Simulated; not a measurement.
# Band structure of EuGa₂ by spin

EuGa₂, hexagonal, space group P6/mmm (No. 191), a = 4.345 Å and c = 4.520 Å. Computed with LDA+U (a plane-wave cutoff of 420 eV and 12 × 12 × 10 k-points). The cell of 3 atoms carries a moment of 7.26 μB. Zero is the Fermi level, the same for both spins.

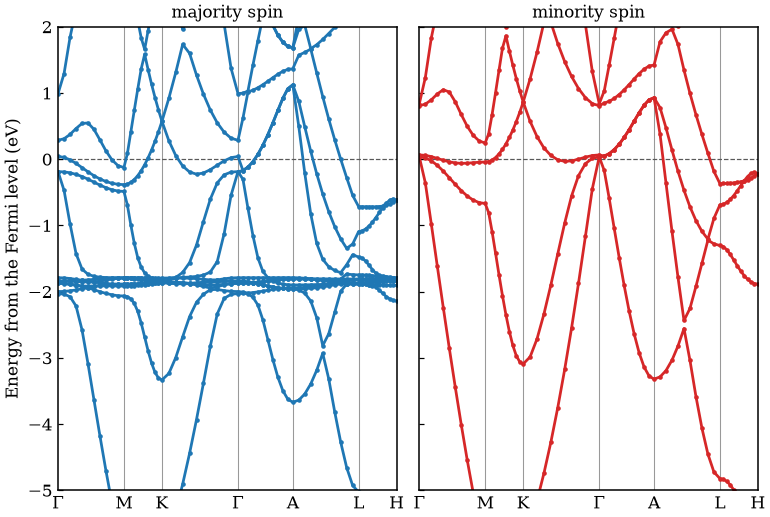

Three majority bands cross the Fermi level. Four minority bands cross the Fermi level. The bands are those of this one magnetic state; whether another order of the moments lies lower isn't tested here.

Measured cost: 26 s on 4 threads of Intel Xeon Platinum 8581C at 2.10GHz (Emerald Rapids), shared host (SCF, bands and DOS, LDA+U, spin-polarised, EuGa2, 3 atoms, k-mesh 12×12×10, cutoff 420 eV, dense mesh 18×18×12).
